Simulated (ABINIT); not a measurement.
# BaO: electron bands

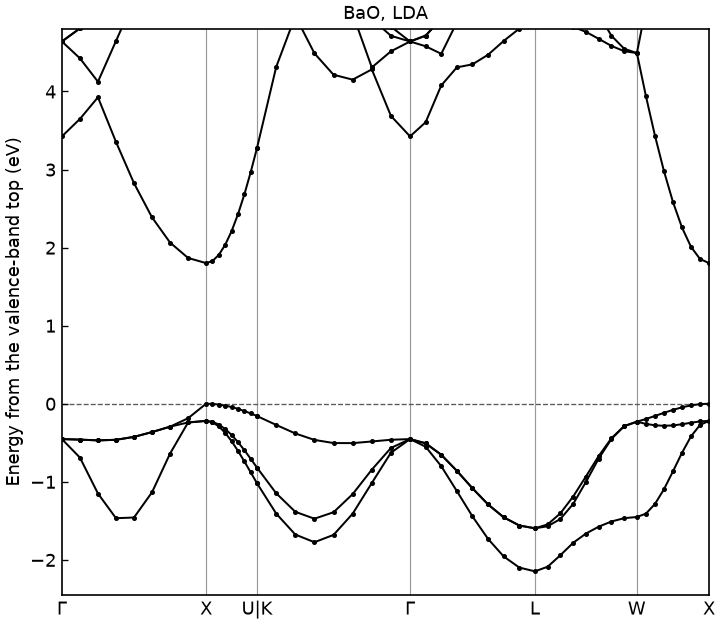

BaO in the cubic space group Fm3̄m, with a = 5.500 Å. The bands below were calculated in ABINIT with the LDA functional (a plane-wave cutoff of 980 eV). Dots are the computed points. Zero is the top of the valence band.

Both band edges lie at X on this path. The gap is 1.80 eV and direct on this path, to within 0.01 eV. The top valence bands (3 of them) reach down to −2.1 eV. Gaps from LDA tend to fall short of measured ones, often by a third or more. Spin–orbit coupling isn't included.

| point | highest filled (eV) | lowest empty (eV) | difference (eV) |
| --- | --- | --- | --- |
| Γ | −0.45 | 3.42 | 3.88 |
| X | 0.00 | 1.80 | 1.80 |
| U | −0.16 | 3.28 | 3.44 |
| K | −0.16 | 3.28 | 3.44 |
| L | −1.60 | 4.87 | 6.47 |
| W | −0.23 | 4.49 | 4.72 |

Some of these levels lie outside the frame of the plot.

Measured cost of this study's runs, whether or not they are used above (ABINIT, LDA, BaO, 2 atoms, cutoff 36 Ha), all on 4 MPI ranks of Arm Neoverse V2, shared host:

| run | k-mesh | wall time |
| --- | --- | --- |
| SCF | 6×6×6 | 6.1 s |
| bands | – | 7.1 s |

Each time is that of one step. Some steps read the files of earlier runs, which need not all be listed here.
